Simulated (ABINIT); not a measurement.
**Phonon bands calculation, with input and output: Sn (part 1 of 3)**

- system: Sn (2 atoms in the cell)
- method: Kohn-Sham DFT of a periodic cell, LDA, PseudoDojo NC SR LDA v0.4.1 standard, no spin polarisation (ABINIT 10.8.3)

The structure derives from an entry of the Crystallography Open Database.

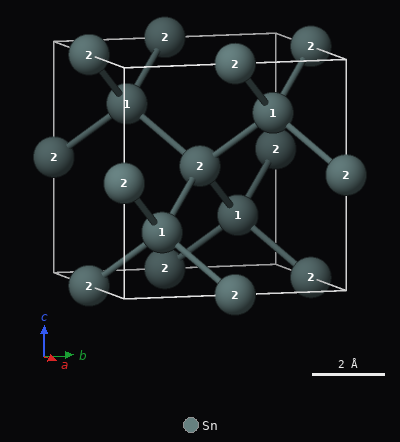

Figure 1. The input geometry (ball-and-stick view of the cell 4 times as large as that of the calculation, set on its symmetry axes, seen slightly off an axis; atoms are numbered from 1 in the order of the input). An atom can appear more than once, as a periodic image.

### Input file
```
# Datasets
ndtset 4

# Pseudopotentials
pp_dirpath "./"
pseudos "Sn.upf"

# Structure
acell 3*1.0 Angstrom
rprim
     0.0000000000     3.2414189000     3.2414189000
     3.2414189000     0.0000000000     3.2414189000
     3.2414189000     3.2414189000     0.0000000000
ntypat 1
znucl 50
natom 2
typat 1 1
chkprim 0
chksymtnons 0
tolsym 1.0e-6
xred
            3/4            3/4            3/4
            1/2            1/2            1/2

# Plane-wave basis
ecut 36.0
ecutsm 0.5

# k points
ngkpt 6 6 6
nshiftk 1
shiftk 0.0 0.0 0.0

# Exchange and correlation
ixc 7

# Bands and occupations
nband 22
occopt 4
tsmear 0.2 eV

# SCF cycle
nstep 80

# Output
prteig 0
prtebands 0
prtwf 0
prtden 0
prtpot 0

# Dataset 1: ground state
kptopt1 1
tolvrs1 1.0e-15
prtwf1 1
tolwfr1 1.0e-14
nbdbuf1 4
nline1 6

# Dataset 2: response at q = 0 to atomic displacements
rfphon2 1
rfatpol2 1 2
rfdir2 1 1 1
getwfk2 1
kptopt2 2
nqpt2 1
qpt2 0.0 0.0 0.0
tolvrs2 1.0e-8

# Dataset 3: atomic displacements at q = 0.5 0.0 0.0
rfphon3 1
rfatpol3 1 2
rfdir3 1 1 1
getwfk3 1
kptopt3 3
nqpt3 1
qpt3 1/2 0.0 0.0
tolvrs3 1.0e-8

# Dataset 4: atomic displacements at q = 0.5 0.5 0.0
rfphon4 1
rfatpol4 1 2
rfdir4 1 1 1
getwfk4 1
kptopt4 3
nqpt4 1
qpt4 1/2 1/2 0.0
tolvrs4 1.0e-8
```

### File mrgddb.in
```
merged_DDB
Sn
4
runo_DS1_DDB
runo_DS2_DDB
runo_DS3_DDB
runo_DS4_DDB
```

### File anaddb.abi
```
ddb_filepath "merged_DDB"
output_file "anaddb.abo"
outdata_prefix "ana"
asr 2
chneut 0
dipdip 0
dieflag 0
enunit 0
ifcflag 1
brav 1
ngqpt 2 2 2
nqshft 1
q1shft 0.0 0.0 0.0
nqpath 10
ndivsm 6
qpath
     0.0000000000     0.0000000000     0.0000000000
     0.5000000000     0.0000000000     0.5000000000
     0.5000000000     0.2500000000     0.7500000000
     0.3750000000     0.3750000000     0.7500000000
     0.0000000000     0.0000000000     0.0000000000
     0.5000000000     0.5000000000     0.5000000000
     0.6250000000     0.2500000000     0.6250000000
     0.5000000000     0.2500000000     0.7500000000
     0.5000000000     0.5000000000     0.5000000000
     0.3750000000     0.3750000000     0.7500000000
prtdos 2
ng2qpt 20 20 20
dosdeltae 2.0e-5
```

Hardware: 4 threads of Arm Neoverse V1, 24 GiB of memory available, shared host.

Launch command:
```bash
mpirun --bind-to none -np 4 abinit run.abi > log 2>&1
mrgddb < mrgddb.in > mrgddb.log 2>&1
anaddb anaddb.abi > anaddb.log 2>&1
```

### The program's output
```
.Version 10.8.3 of ABINIT
 DATASET    1 : space group Fd -3 m (#227); Bravais cF (face-center cubic)
================================================================================
 Values of the parameters that define the memory need for DATASET  1.
     intxc =       0    ionmov =       0      iscf =       7    lmnmax =       6
     lnmax =       6     mgfft =      48  mpssoang =       3    mqgrid =    3001
     natom =       2  nloc_mem =       1    nspden =       1   nspinor =       1
    nsppol =       1      nsym =      48    n1xccc =    2501    ntypat =       1
    occopt =       4   xclevel =       1
       mpw =        4769          nfft =      110592          nkpt =          16
================================================================================
================================================================================

 DATASET    2 : space group Fd -3 m (#227); Bravais cF (face-center cubic)
================================================================================
 Values of the parameters that define the memory need for DATASET  2 (RF).
     intxc =       0      iscf =       7    lmnmax =       6     lnmax =       6
     mgfft =      48  mpssoang =       3    mqgrid =    3001     natom =       2
  nloc_mem =       1    nspden =       1   nspinor =       1    nsppol =       1
      nsym =      48    n1xccc =    2501    ntypat =       1    occopt =       4
   xclevel =       1
      nfft =      110592          nkpt =         112
================================================================================
================================================================================

 DATASET    3 : space group Fd -3 m (#227); Bravais cF (face-center cubic)
================================================================================
 Values of the parameters that define the memory need for DATASET  3 (RF).
     intxc =       0      iscf =       7    lmnmax =       6     lnmax =       6
     mgfft =      48  mpssoang =       3    mqgrid =    3001     natom =       2
  nloc_mem =       1    nspden =       1   nspinor =       1    nsppol =       1
      nsym =      48    n1xccc =    2501    ntypat =       1    occopt =       4
   xclevel =       1
      nfft =      110592          nkpt =         216
================================================================================
================================================================================

 DATASET    4 : space group Fd -3 m (#227); Bravais cF (face-center cubic)
================================================================================
 Values of the parameters that define the memory need for DATASET  4 (RF).
     intxc =       0      iscf =       7    lmnmax =       6     lnmax =       6
     mgfft =      48  mpssoang =       3    mqgrid =    3001     natom =       2
  nloc_mem =       1    nspden =       1   nspinor =       1    nsppol =       1
      nsym =      48    n1xccc =    2501    ntypat =       1    occopt =       4
   xclevel =       1
      nfft =      110592          nkpt =         216
================================================================================
================================================================================

--------------------------------------------------------------------------------
------------- Echo of variables that govern the present computation ------------
--------------------------------------------------------------------------------
 -outvars: echo values of preprocessed input variables --------
            acell      1.8897261259E+00  1.8897261259E+00  1.8897261259E+00 Bohr
              amu      1.18710000E+02
          chkprim           0
      chksymtnons           0
             ecut      3.60000000E+01 Hartree
           ecutsm      5.00000000E-01 Hartree
           getwfk1          0
           getwfk2          1
           getwfk3          1
           getwfk4          1
                       outvar_i_n : Printing only first  50 k-points.
              ixc           7
           jdtset        1    2    3    4
                       outvar_i_n : Printing only first  50 k-points.
           kptopt1          1
           kptopt2          2
           kptopt3          3
           kptopt4          3
         kptrlatt        6    0    0      0    6    0      0    0    6
          kptrlen      5.19756915E+01
            natom           2
            nband1         22
            nband2         22
            nband3         22
            nband4         22
           nbdbuf1          4
           nbdbuf2          2
           nbdbuf3          2
           nbdbuf4          2
           ndtset           4
            ngfft          48      48      48
             nkpt1         16
             nkpt2        112
             nkpt3        216
             nkpt4        216
            nline1          6
            nline2          4
            nline3          4
            nline4          4
             nqpt1          0
             nqpt2          1
             nqpt3          1
             nqpt4          1
            nstep          80
             nsym          48
           ntypat           1
                       prtocc : prtvol=0, do not print more k-points.
                       prtocc : prtvol=0, do not print more k-points.
                       prtocc : prtvol=0, do not print more k-points.
           occopt           4
        optdriver1          0
        optdriver2          1
        optdriver3          1
        optdriver4          1
           prtden           0
        prtebands           0
           prteig           0
            prtwf1          1
            prtwf2          0
            prtwf3          0
            prtwf4          0
              qpt1     0.00000000E+00  0.00000000E+00  0.00000000E+00
              qpt2     0.00000000E+00  0.00000000E+00  0.00000000E+00
              qpt3     5.00000000E-01  0.00000000E+00  0.00000000E+00
              qpt4     5.00000000E-01  5.00000000E-01  0.00000000E+00
           rfphon1          0
           rfphon2          1
           rfphon3          1
           rfphon4          1
            rprim      0.0000000000E+00  3.2414189000E+00  3.2414189000E+00
                       3.2414189000E+00  0.0000000000E+00  3.2414189000E+00
                       3.2414189000E+00  3.2414189000E+00  0.0000000000E+00
          spgroup         227
           tolsym      1.00000000E-06
           tolvrs1     1.00000000E-15
           tolvrs2     1.00000000E-08
           tolvrs3     1.00000000E-08
           tolvrs4     1.00000000E-08
           tolwfr1     1.00000000E-14
           tolwfr2     0.00000000E+00
           tolwfr3     0.00000000E+00
           tolwfr4     0.00000000E+00
           tsmear      7.34986444E-03 Hartree
            typat      1  1
                       outvars : Printing only first  50 k-points.
           xangst      4.8621283500E+00  4.8621283500E+00  4.8621283500E+00
                       3.2414189000E+00  3.2414189000E+00  3.2414189000E+00
            xcart      9.1880909705E+00  9.1880909705E+00  9.1880909705E+00
                       6.1253939803E+00  6.1253939803E+00  6.1253939803E+00
             xred      7.5000000000E-01  7.5000000000E-01  7.5000000000E-01
                       5.0000000000E-01  5.0000000000E-01  5.0000000000E-01
            znucl       50.00000

================================================================================

 chkinp: Checking input parameters for consistency, jdtset=   1.

 chkinp: Checking input parameters for consistency, jdtset=   2.

 chkinp: Checking input parameters for consistency, jdtset=   3.

 chkinp: Checking input parameters for consistency, jdtset=   4.

================================================================================
== DATASET  1 ==================================================================

--- !DatasetInfo
iteration_state: {dtset: 1, }
dimensions: {natom: 2, nkpt: 16, mband: 22, nsppol: 1, nspinor: 1, nspden: 1, mpw: 4769, }
cutoff_energies: {ecut:  36.0, pawecutdg:  -1.0, }
electrons: {nelect:   2.80000000E+01, charge:   0.00000000E+00, occopt:   4.00000000E+00, tsmear:   7.34986444E-03, }
meta: {optdriver: 0, ionmov: 0, optcell: 0, iscf: 7, paral_kgb: 0, }
...

 Exchange-correlation functional for the present dataset will be:
  LDA: Perdew-Wang 92 LSD fit to Ceperley-Alder data - ixc=7
  J.P.Perdew and Y.Wang, PRB 45, 13244 (1992)

 Real(R)+Recip(G) space primitive vectors, cartesian coordinates (Bohr,Bohr^-1):
 R(1)=  0.0000000  6.1253940  6.1253940  G(1)= -0.0816274  0.0816274  0.0816274
 R(2)=  6.1253940  0.0000000  6.1253940  G(2)=  0.0816274 -0.0816274  0.0816274
 R(3)=  6.1253940  6.1253940  0.0000000  G(3)=  0.0816274  0.0816274 -0.0816274
 Unit cell volume ucvol=  4.5965509E+02 bohr^3
 Angles (23,13,12)=  6.00000000E+01  6.00000000E+01  6.00000000E+01 degrees

 getcut: wavevector=  0.0000  0.0000  0.0000  ngfft=  48  48  48
         ecut(hartree)=     36.000   => boxcut(ratio)=   2.05152

--- Pseudopotential description ------------------------------------------------
- pspini: atom type   1  psp file is ./Sn.upf
  50.00000  14.00000  180309                  znucl, zion, pspdat
12 -1012 2 -1 1608                            pspcod,pspxc,lmax,lloc,mmax
     nproj     2     2     2

   1.81892338E+03                                ecore*ucvol(ha*bohr**3)
--------------------------------------------------------------------------------

================================================================================

--- !BeginCycle
iteration_state: {dtset: 1, }
solver: {iscf: 7, nstep: 80, nline: 6, wfoptalg: 0, }
tolerances: {tolwfr: 1.00E-14, tolvrs: 1.00E-15, }
...

     iter   Etot(hartree)      deltaE(h)  residm     vres2
 ETOT  1  -157.13412778647    -1.571E+02 1.753E-02 7.589E+00
 ETOT  2  -157.15562278060    -2.149E-02 3.635E-08 2.256E+00
 ETOT  3  -157.15586355278    -2.408E-04 3.625E-06 1.562E-01
 ETOT  4  -157.15587478353    -1.123E-05 4.493E-07 4.945E-03
 ETOT  5  -157.15587492897    -1.454E-07 1.281E-08 2.905E-04
 ETOT  6  -157.15587494001    -1.105E-08 1.157E-09 7.755E-07
 ETOT  7  -157.15587494004    -2.782E-11 7.627E-13 8.736E-09
 ETOT  8  -157.15587494004     1.307E-12 9.746E-15 6.987E-11
 ETOT  9  -157.15587494005    -7.958E-12 9.088E-15 1.077E-12
 ETOT 10  -157.15587494005     3.723E-12 9.586E-15 1.665E-13
 ETOT 11  -157.15587494005    -4.007E-12 9.833E-15 2.899E-15
 ETOT 12  -157.15587494004     5.230E-12 9.871E-15 2.171E-17

 At SCF step   12  max residual=  9.87E-15 < tolwfr=  1.00E-14 AND vres2   =  2.17E-17 < tolvrs=  1.00E-15 =>converged.

 Cartesian components of stress tensor (hartree/bohr^3)
  sigma(1 1)=  7.32915589E-06  sigma(3 2)=  0.00000000E+00
  sigma(2 2)=  7.32915589E-06  sigma(3 1)=  0.00000000E+00
  sigma(3 3)=  7.32915589E-06  sigma(2 1)=  0.00000000E+00

--- !ResultsGS
iteration_state: {dtset: 1, }
comment   : Summary of ground state results
lattice_vectors:
- [  0.0000000,   6.1253940,   6.1253940, ]
- [  6.1253940,   0.0000000,   6.1253940, ]
- [  6.1253940,   6.1253940,   0.0000000, ]
lattice_lengths: [   8.66262,    8.66262,    8.66262, ]
lattice_angles: [ 60.000,  60.000,  60.000, ] # degrees, (23, 13, 12)
lattice_volume:   4.5965509E+02
convergence: {deltae:  5.230E-12, res2:  2.171E-17, residm:  9.871E-15, diffor: null, }
etotal    :  -1.57155875E+02
entropy   :   0.00000000E+00
fermie    :   1.38833195E-01
cartesian_stress_tensor: # hartree/bohr^3
- [  7.32915589E-06,   0.00000000E+00,   0.00000000E+00, ]
- [  0.00000000E+00,   7.32915589E-06,   0.00000000E+00, ]
- [  0.00000000E+00,   0.00000000E+00,   7.32915589E-06, ]
pressure_GPa:  -2.1563E-01
xred      :
- [  7.5000E-01,   7.5000E-01,   7.5000E-01, Sn]
- [  5.0000E-01,   5.0000E-01,   5.0000E-01, Sn]
cartesian_forces: # hartree/bohr
- [ -4.29284444E-31,   6.00998222E-31,   2.57570667E-31, ]
- [  4.29284444E-31,  -6.00998222E-31,  -2.57570667E-31, ]
force_length_stats: {min:   7.82193483E-31, max:   7.82193483E-31, mean:   7.82193483E-31, }
...

 Integrated electronic density in atomic spheres:
 ------------------------------------------------
 Atom  Sphere_radius  Integrated_density
    1        2.00000         10.56017950
    2        2.00000         10.56017950
================================================================================

 ----iterations are completed or convergence reached----

 Mean square residual over all n,k,spin=   43.805E-16; max=  98.714E-16
 reduced coordinates (array xred) for    2 atoms
       0.750000000000      0.750000000000      0.750000000000
       0.500000000000      0.500000000000      0.500000000000
 rms dE/dt=  1.2475E-29; max dE/dt=  1.6829E-29; dE/dt below (all hartree)
    1      -0.000000000000      0.000000000000      0.000000000000
    2      -0.000000000000      0.000000000000      0.000000000000

 cartesian coordinates (angstrom) at end:
    1      4.86212835000000     4.86212835000000     4.86212835000000
    2      3.24141890000000     3.24141890000000     3.24141890000000

 cartesian forces (hartree/bohr) at end:
    1     -0.00000000000000     0.00000000000000     0.00000000000000
    2      0.00000000000000    -0.00000000000000    -0.00000000000000
 frms,max,avg= 4.5159962E-31 6.0099822E-31   0.000E+00  0.000E+00  0.000E+00 h/b

 cartesian forces (eV/Angstrom) at end:
    1     -0.00000000000000     0.00000000000000     0.00000000000000
    2      0.00000000000000    -0.00000000000000    -0.00000000000000
 frms,max,avg= 2.3222186E-29 3.0904571E-29   0.000E+00  0.000E+00  0.000E+00 e/A
 length scales=  1.889726125908  1.889726125908  1.889726125908 bohr
              =  1.000000000000  1.000000000000  1.000000000000 angstroms
 Fermi (or HOMO) energy (hartree) =   0.13883   Average Vxc (hartree)=  -0.34591
 Eigenvalues (hartree) for nkpt=  16  k points:
 kpt#   1, nband= 22, wtk=  0.00463, kpt=  0.0000  0.0000  0.0000 (reduced coord)
  -0.65003   -0.65003   -0.65003   -0.64777   -0.64777   -0.63622   -0.63622   -0.63622
  -0.63588   -0.63588   -0.24774    0.11464    0.14826    0.14826    0.14826    0.22436
   0.22436    0.22436    0.32455    0.44088    0.44088    0.45246
      occupation numbers for kpt#   1
   2.00000    2.00000    2.00000    2.00000    2.00000    2.00000    2.00000    2.00000
   2.00000    2.00000    2.00000    2.00010    0.00029    0.00029    0.00029    0.00000
   0.00000    0.00000    0.00000    0.00000    0.00000    0.00000
 prteigrs : prtvol=0 or 1, do not print more k-points.

--- !EnergyTerms
iteration_state     : {dtset: 1, }
comment             : Components of total free energy in Hartree
kinetic             :  9.34783660483661E+01
hartree             :  4.35619750092551E+01
xc                  : -4.34075090485970E+01
Ewald energy        : -8.61832251150133E+01
psp_core            :  3.95714830275708E+00
local_psp           : -1.24232586687264E+02
non_local_psp       : -4.43301787860163E+01
internal            : -1.57156010276512E+02
'-kT*entropy'       :  1.35336468394141E-04
total_energy        : -1.57155874940044E+02
total_energy_eV     : -4.27642921381862E+03
band_energy         : -1.30811347836347E+01
...

 Cartesian components of stress tensor (hartree/bohr^3)
  sigma(1 1)=  7.32915589E-06  sigma(3 2)=  0.00000000E+00
  sigma(2 2)=  7.32915589E-06  sigma(3 1)=  0.00000000E+00
  sigma(3 3)=  7.32915589E-06  sigma(2 1)=  0.00000000E+00

-Cartesian components of stress tensor (GPa)         [Pressure= -2.1563E-01 GPa]
- sigma(1 1)=  2.15631211E-01  sigma(3 2)=  0.00000000E+00
- sigma(2 2)=  2.15631211E-01  sigma(3 1)=  0.00000000E+00
- sigma(3 3)=  2.15631211E-01  sigma(2 1)=  0.00000000E+00

================================================================================
== DATASET  2 ==================================================================
```

The ABINIT run behind this took 10 min on 4 MPI ranks of Arm Neoverse V1. The machine was shared with other jobs, which can slow a run.
